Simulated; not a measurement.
# SrN2 (I4/mmm): relaxation for a chemical potential

Aim: the relaxed structure and energy per atom of SrN2 (I4/mmm), a reference for formation energies.

Program: an electronic-structure code. Level of theory: plane-wave PAW DFT, PBEsol; relaxation of a reference phase for chemical potentials; PAW set soft_1. Results are calculated unless marked as measured.

## (1) Starting point

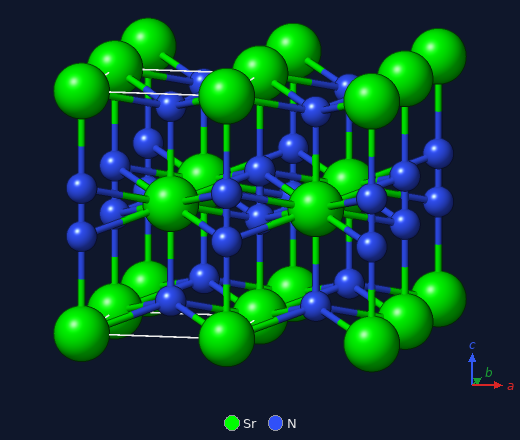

The cell as given, slightly off an axis (strontium green, nitrogen blue). 2×2×1 cells are drawn. This picture shows the conventional cell, with its axes. Some periodic images of atoms are drawn too.

As a file:

```
Sr N
1.0
    -1.90552    1.90552    3.14503
     1.90552   -1.90552    3.14503
     1.90552    1.90552   -3.14503
Sr N
1 2
Direct
  0.00000 0.00000 0.00000
  0.59929 0.59929 0.00000
  0.40071 0.40071 0.00000
```

## (2) Reference phase

Lattice and positions are set free, within the symmetry that the program keeps.

pbesol/input.yaml reads:

```yaml
crystal:
  lattice:
    - [-1.9055203, 1.9055203, 3.1450338]
    - [1.9055203, -1.9055203, 3.1450338]
    - [1.9055203, 1.9055203, -3.1450338]
  atoms:
    - { symbol: Sr, position: [0.0, 0.0, 0.0] }
    - { symbol: "N", position: [0.59929214, 0.59929214, 0.0] }
    - { symbol: "N", position: [0.40070786, 0.40070786, 0.0] }
basis:
  ecutwfc: 420
  xc_grid: 2
hamiltonian:
  xc: pbesol
  pseudopotentials: { kind: paw, paw: { folder: soft_1 }, xc_functional: pbe }
kpoints:
  mp_grid: { grid: [14, 14, 14] }
scf:
  occupations: { method: fermi_dirac, width: 0.05 }
  max_iter: 150
output:
  forces: true
  stress: true
relax:
  f_tol: 0.01
  max_steps: 60
  cell: {}
checkpoint:
  write: "../pbesol.run"
  compress: false
  write_wavefunctions: false
  write_every: 100000
```

Command:

```
$ dft run input.yaml --threads 4 --pin off --max-ram 6594MiB --backend cpu --events-out ev --progress --plain --runs-dir out
```

Numbers of over 12 decimals in the logs are rounded to 6 here.

Log:

```text
[... repeated set-up lines and file paths are left out, and long positions are rounded to six places ...]
Engine: dft, aarch64-unknown-linux-gnu
Pseudopotentials: kind: paw
Pseudopotential: Sr, paw, valence charge 10, recommended cutoff 420 eV (normal), soft_1/Sr.paw
Pseudopotential: N, paw, valence charge 5, recommended cutoff 420 eV (normal), soft_1/N.paw
Functional definition: PBEsol
  exchange = pbesol_x
  correlation = pbesol_c
Crystal: 3 atoms, lattice volume = 45.679 Å³
Basis set: ecut = 420 eV, 895 PW (Γ), exchange–correlation on 60×60×60 points (8 copies of the dense FFT grid, shifted against one another)
Bands: 14, of which v1, the nominal top of the filled ones, is band 10 counted from 1 (9 counted from 0)
Symmetry: 16 space group operations
Space group: I4/mmm (ITA 139), of the structure as read, at distance tolerance 3.6e-5 Å
k-points: 244 of 2744
Non-local potential: Sr, projectors of the file, l = 0: 3, l = 1: 2, l = 2: 2
Non-local potential: N, projectors of the file, l = 0: 2, l = 1: 2, l = 2: 1
PAW form: soft (Blöchl's): semilocal exchange-correlation on the pseudo side does not see the compensation charge
PAW frozen core: Sr, regenerated for the run's functional, and the local potential with it (the file was generated under x = pbe(κ = 0.804, μ = 0.219515), c = pbe(β = 0.066725))
PAW frozen core: N, regenerated for the run's functional, and the local potential with it (the file was generated under x = pbe(κ = 0.804, μ = 0.219515), c = pbe(β = 0.066725))
PAW one-centre angular grid: Sr, 110 points (default); XC on 64 Gauss nodes
PAW one-centre angular grid: N, 110 points (default); XC on 64 Gauss nodes
Initial density: superposition of atomic densities (chi_scale 0.1, normalization cell, long waves kept (reshape's long-wave potential 0.00 eV rms))
Initial wavefunctions: pseudopotential atomic-orbital guess
Functional: x = pbesol(κ = 0.804, μ = 0.123457), c = pbesol(β = 0.046)
SCF iter   1: F=—  HF=-4251.726817 eV  |F-HF|=—  |Δ(HF+E_count)|=         —  Δρ=6.37e-2  dr2=2.11e0  ethr=3.10e-3  ⟨swp⟩=7.2  Hψ=26156  notcnv=0
preconditioner: auto → Kerker (q_TF=auto, 2.377 Å⁻¹)  [metal: Δε(μ)=0.006 eV  Ē_g=15.182 eV  σ=0.050 eV  W_gap=0.03  n_scr=14 (ndim 8)  ℏωp=23.3 eV  f_vac=0.000  D(μ)=1.38/eV (n_scr^D=14)]
SCF iter   2: F=—  HF=-4251.234064 eV  |F-HF|=—  |Δ(HF+E_count)|=   4.93e-1  Δρ=3.10e-2  dr2=5.72e-1  ethr=3.10e-3  ⟨swp⟩=3.1  Hψ=7946  notcnv=0
SCF iter   3: F=—  HF=-4251.045264 eV  |F-HF|=—  |Δ(HF+E_count)|=   1.89e-1  Δρ=8.36e-3  dr2=4.71e-2  ethr=2.86e-3  ⟨swp⟩=2.3  Hψ=6327  notcnv=0
SCF iter   4: F=—  HF=-4251.039148 eV  |F-HF|=—  |Δ(HF+E_count)|=   6.12e-3  Δρ=3.23e-3  dr2=4.15e-3  ethr=2.35e-4  ⟨swp⟩=2.9  Hψ=7989  notcnv=0  defer=1
SCF iter   5: F=—  HF=-4251.040399 eV  |F-HF|=—  |Δ(HF+E_count)|=   1.25e-3  Δρ=5.45e-4  dr2=1.34e-4  ethr=2.08e-5  ⟨swp⟩=2.9  Hψ=6348  notcnv=0
SCF iter   6: F=—  HF=-4251.040518 eV  |F-HF|=—  |Δ(HF+E_count)|=   1.19e-4  Δρ=1.32e-4  dr2=7.79e-6  ethr=6.71e-7  ⟨swp⟩=2.4  Hψ=4945  notcnv=0
SCF iter   7: F=—  HF=-4251.040528 eV  |F-HF|=—  |Δ(HF+E_count)|=   9.78e-6  Δρ=2.74e-5  dr2=3.67e-7  ethr=3.90e-8  ⟨swp⟩=2.2  Hψ=5575  notcnv=0
SCF iter   8: F=-4251.040528 eV  HF=-4251.040528 eV  |F-HF|=3.95e-9  |Δ(HF+E_count)|=   2.08e-7  Δρ=4.90e-6  dr2=6.82e-9  ethr=5.00e-10  ⟨swp⟩=5.7  Hψ=14186  notcnv=0
SCF 1 converged in 8 iterations: F = -4251.040528 eV  dr2 = 6.82e-9
  greatest PAW one-centre occupation: 0.986 electrons in one spin orbital (limit 2), on the Sr atom at site 0 (counted from 0), in its partial waves of l = 0
relax step   1: F+E_penalty+E_count = -4251.04052827 eV  Δ(F+E_penalty+E_count) = +0.000e0 eV  max|allowed force component| = 1.661e-1 eV/Å  Δτ_max = 0.0000 Å  P = -2.836 GPa  Ω = 45.679 Å³  (8 SCF iters, dr2 threshold 1.00e-7 eV, accepted)
[... the SCF cycles and remarks between the steps are left out from here to the last step ...]
relax step   2: F+E_penalty+E_count = -4251.04626742 eV  Δ(F+E_penalty+E_count) = -5.739e-3 eV  max|allowed force component| = 1.908e-1 eV/Å  Δτ_max = 0.0116 Å  P = +2.522 GPa  Ω = 42.830 Å³  energy of the carried Pulay correction = +4.288e-3 eV  (6 SCF iters, dr2 threshold 3.00e-7 eV, accepted)
relax step   3: F+E_penalty+E_count = -4251.05554311 eV  Δ(F+E_penalty+E_count) = -9.276e-3 eV  max|allowed force component| = 5.219e-2 eV/Å  Δτ_max = 0.0067 Å  P = -0.222 GPa  Ω = 44.262 Å³  energy of the carried Pulay correction = +2.098e-3 eV  (5 SCF iters, dr2 threshold 3.00e-7 eV, accepted)
relax step   4: F+E_penalty+E_count = -4251.05570893 eV  Δ(F+E_penalty+E_count) = -1.658e-4 eV  max|allowed force component| = 1.996e-2 eV/Å  Δτ_max = 0.0001 Å  P = -0.039 GPa  Ω = 44.195 Å³  energy of the carried Pulay correction = +2.199e-3 eV  (3 SCF iters, dr2 threshold 3.00e-7 eV, accepted)
relax step   5: F+E_penalty+E_count = -4251.05571996 eV  Δ(F+E_penalty+E_count) = -1.104e-5 eV  max|allowed force component| = 1.940e-4 eV/Å  Δτ_max = 0.0001 Å  P = +0.002 GPa  Ω = 44.191 Å³  energy of the carried Pulay correction = +2.206e-3 eV  (4 SCF iters, dr2 threshold 3.82e-8 eV, accepted)
relax step   6: F+E_penalty+E_count = -4251.05388969 eV  Δ(F+E_penalty+E_count) = +1.830e-3 eV  max|allowed force component| = 5.440e-4 eV/Å  Δτ_max = 0.0000 Å  P = -0.074 GPa  Ω = 44.191 Å³  stress off target by 9.59e-2 GPa  SCF on the basis re-selected at this cell (its energy is not comparable with the rows above)  (5 SCF iters)
relax step   7: F+E_penalty+E_count = -4251.05395577 eV  Δ(F+E_penalty+E_count) = -6.608e-5 eV  max|allowed force component| = 3.455e-4 eV/Å  Δτ_max = 0.0002 Å  P = -0.003 GPa  Ω = 44.153 Å³  energy of the carried Pulay correction = +5.696e-5 eV  (3 SCF iters, dr2 threshold 2.30e-8 eV, accepted)
relax step   8: F+E_penalty+E_count = -4251.05395904 eV  Δ(F+E_penalty+E_count) = -3.272e-6 eV  max|allowed force component| = 7.845e-5 eV/Å  Δτ_max = 0.0000 Å  P = -0.000 GPa  Ω = 44.151 Å³  energy of the carried Pulay correction = +6.019e-5 eV  (4 SCF iters, accepted)
iter 1 solved again at ethr=2.69e-6 eV; its pass at ethr=3.10e-3 eV (dr2=5.37e-4 eV) is discarded
SCF iter   1: F=—  HF=-4251.053903 eV  |F-HF|=—  |Δ(HF+E_count)|=         —  Δρ=4.32e-6  dr2=2.78e-9  ethr=2.69e-6  ⟨swp⟩=3.2  Hψ=34688  notcnv=0
eigensolver tolerance schedule: the retry pair's looser diagonalisation over-reported the residual by 193131.36 of it (diagonalisation noise at an unbounded share of the residual, at the tolerance the schedule requests for it); [...]
SCF iter   2: F=—  HF=-4251.053904 eV  |F-HF|=—  |Δ(HF+E_count)|=   1.70e-6  Δρ=2.06e-6  dr2=5.49e-10  ethr=1.39e-11  ⟨swp⟩=5.2  Hψ=11432  notcnv=0
SCF iter   3: F=—  HF=-4251.053904 eV  |F-HF|=—  |Δ(HF+E_count)|=  1.02e-10  Δρ=1.31e-6  dr2=2.21e-10  ethr=2.75e-12  ⟨swp⟩=1.1  Hψ=3523  notcnv=0
SCF iter   4: F=-4251.053904 eV  HF=-4251.053904 eV  |F-HF|=9.09e-13  |Δ(HF+E_count)|=  8.82e-11  Δρ=7.86e-8  dr2=1.14e-12  ethr=1.00e-12  ⟨swp⟩=5.8  Hψ=19579  notcnv=0
SCF 9 converged in 4 iterations: F = -4251.053904 eV  dr2 = 1.14e-12
relax step   9: F+E_penalty+E_count = -4251.05390431 eV  Δ(F+E_penalty+E_count) = +5.474e-5 eV  max|allowed force component| = 5.640e-5 eV/Å  Δτ_max = 0.0000 Å  P = -0.001 GPa  Ω = 44.151 Å³  stress off target by 2.01e-3 GPa  SCF on the basis re-selected at this cell (its energy is not comparable with the rows above)  (4 SCF iters)
basis re-selected at this cell: Δ(F+E_penalty+E_count) = +5.474e-5 eV, ΔP = -0.001 GPa vs the last step (what re-selecting the basis moved, of the pressure what is left beyond the Pulay correction that the steps carried, after the strain that the cell walked [...]
SCF converged after 4 iterations
Free energy (F): -4251.053904 eV
Harris-Foulkes:  -4251.053904 eV  (|F-HF|=9.09e-13)
Internal energy: -4251.041873 eV  (E = F + TS)
E sigma→0 (E₀):  -4251.047888 eV
Entropy (-TS):   -0.012032 eV (-4.011 meV/atom)
Fermi energy:    9.870036 eV
--- Per-component energies (eV) ---
  E_band       = -81.979898
  E_kinetic    = 488.803503
  E_local      = -1002.938137  (includes V_loc(G=0)·N_el)
  E_nonlocal   = 305.641822
  E_hartree    = 256.866718
  E_xc         = -290.711358
  E_vxc        = -304.171371  (∫ρ·V_xc dr)
  E_paw        = -2885.915329  (= ΣΔE_a)
  E_vpaw       = -83.050825  (= ΣTr[D̂ρ^β])
  E_aug_tail   = 0.001671  (compensation charges beyond the density's cutoff)
  E_ewald      = -1122.981307
  E_core_change = 0.190546  (= ΣΔE_core)
  E_smearing   = -0.012032  (= −TS)
  E_closure    = 0.000000  (closes the sum)
  Σ components = -4251.053904   (vs F -4251.053904, Δ=0.00e0)
--- Forces (eV/Å), atoms counted from 1 ---
  atom   1  Sr    -0.00000000     0.00000000    -0.00000000
  atom   2  N     -0.00000000     0.00000000    -0.00005640
  atom   3  N      0.00000000     0.00000000     0.00005640
  max |Σ_I F_I| component: 6.94e-18 eV/Å
--- Stress (GPa, compression-positive) ---
       -0.002008      -0.000000      -0.000000
       -0.000000      -0.002008      -0.000000
        0.000000       0.000000      -0.000328
  P = ⅓ Tr σ = -0.0014 GPa (-0.014 kbar)
--- Relaxed structure (7 steps of the walk, 7 accepted, 2 SCFs on fresh bases) ---
  F+E_penalty+E_count = -4251.05390431 eV   max|allowed force component| = 5.640e-5 eV/Å   (the final SCF, on the basis selected at the relaxed cell)
  cell:  # Å, volume = 44.1509 Å³
    - [-1.884750, 1.884750, 3.107220]
    - [1.884750, -1.884750, 3.107220]
    - [1.884750, 1.884750, -3.107220]
  atoms:
    - { symbol: Sr, position: [3.1887956483936413e-19, 3.188795648393634e-19, 0] }
    - { symbol: N, position: [0.600114, 0.600114, 0] }
    - { symbol: N, position: [0.399886, 0.399886, 0] }
```

Run time: 14 s. Hardware: 4 threads of Arm Neoverse V2, shared host; peak memory 0.45 GiB; 53 s of CPU time.

Step by step:

```csv
step,energy less that of the first step (eV),largest force component (eV/Å),pressure (GPa),volume (Å³)
1,0.0000,0.1661,-2.84,45.68
2,-0.0057,0.1908,2.52,42.83
3,-0.0150,0.0522,-0.22,44.26
4,-0.0152,0.0200,-0.04,44.20
5,-0.0152,0.0002,0.00,44.19
6,-0.0134,0.0005,-0.07,44.19
7,-0.0134,0.0003,0.00,44.15
8,-0.0134,0.0001,0.00,44.15
9*,-0.0134,0.0001,0.00,44.15
```

Relaxation steps marked * repeat the geometry before them on a plane-wave basis chosen anew for their cell, so energy and pressure can jump there. The log counts 2 steps on a newly chosen plane-wave basis, not all of them marked here; energy and pressure can jump at such steps.

The run keeps the 16 symmetry operations that it works with, so distortions that break them were not tested.

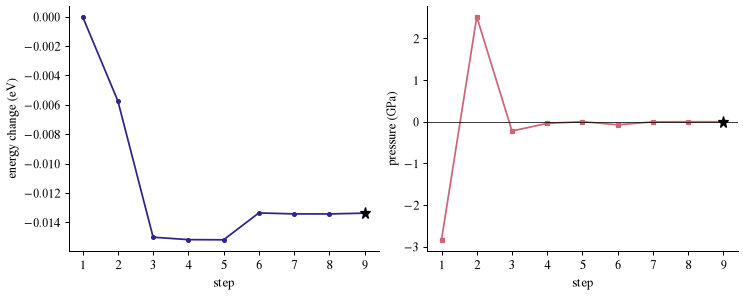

Energy and pressure along the relaxation. Stars mark steps on a basis chosen anew.

```csv
"conventional cell, symmetrised",before,after,change
a (Å),3.811,3.770,-1.1 %
b (Å),3.811,3.770,-1.1 %
c (Å),6.290,6.214,-1.2 %
volume (Å³/atom),15.23,14.72,-3.3 %
```

The relaxed structure:

```xyz
3
Lattice="-1.8848 1.8848 3.1072 1.8848 -1.8848 3.1072 1.8848 1.8848 -3.1072" Properties=species:S:1:pos:R:3 pbc="T T T"
Sr    0.0000    0.0000    0.0000
N     0.0000    0.0000    3.7294
N     0.0000    0.0000    2.4851
```

This step gave:

```yaml
energy_per_atom_on_the_program_s_zero: -1417.0160 eV
```

The relaxation ends with a largest force component of 5.6e-5 eV/Å and a pressure of 0.00 GPa.

## (3) What came out

| Item | Value |
| --- | --- |
| formation energy from Sr (fcc) and N (N2 molecule) | -0.620 eV/atom |
| volume per atom, start and end | 15.23 and 14.72 Å³ |
| cell vectors at the end, lengths | 4.094, 4.094, 4.094 Å |

In words: The cell shrank by 3.3 % in volume. From the first step to the last the energy fell by 0.013 eV, across changes of basis, and the largest move was 0.005 Å (N2 and 1 other atom alike). The energy per atom is on the program's own zero and has a meaning only in differences between runs alike.

[Logs are printed without paths, hosts, clocks, repeated set-up lines and the standing remarks that a program may print on its own settings, such as how far it seeks lower states.]

[Elemental Th, Pa, Ac and Ra were run at their measured lattice, without relaxation.]

[Hosts, paths, dates, database ids (printed as entryN), source tags and the programs' standing remarks are cut or masked in the printed files.]
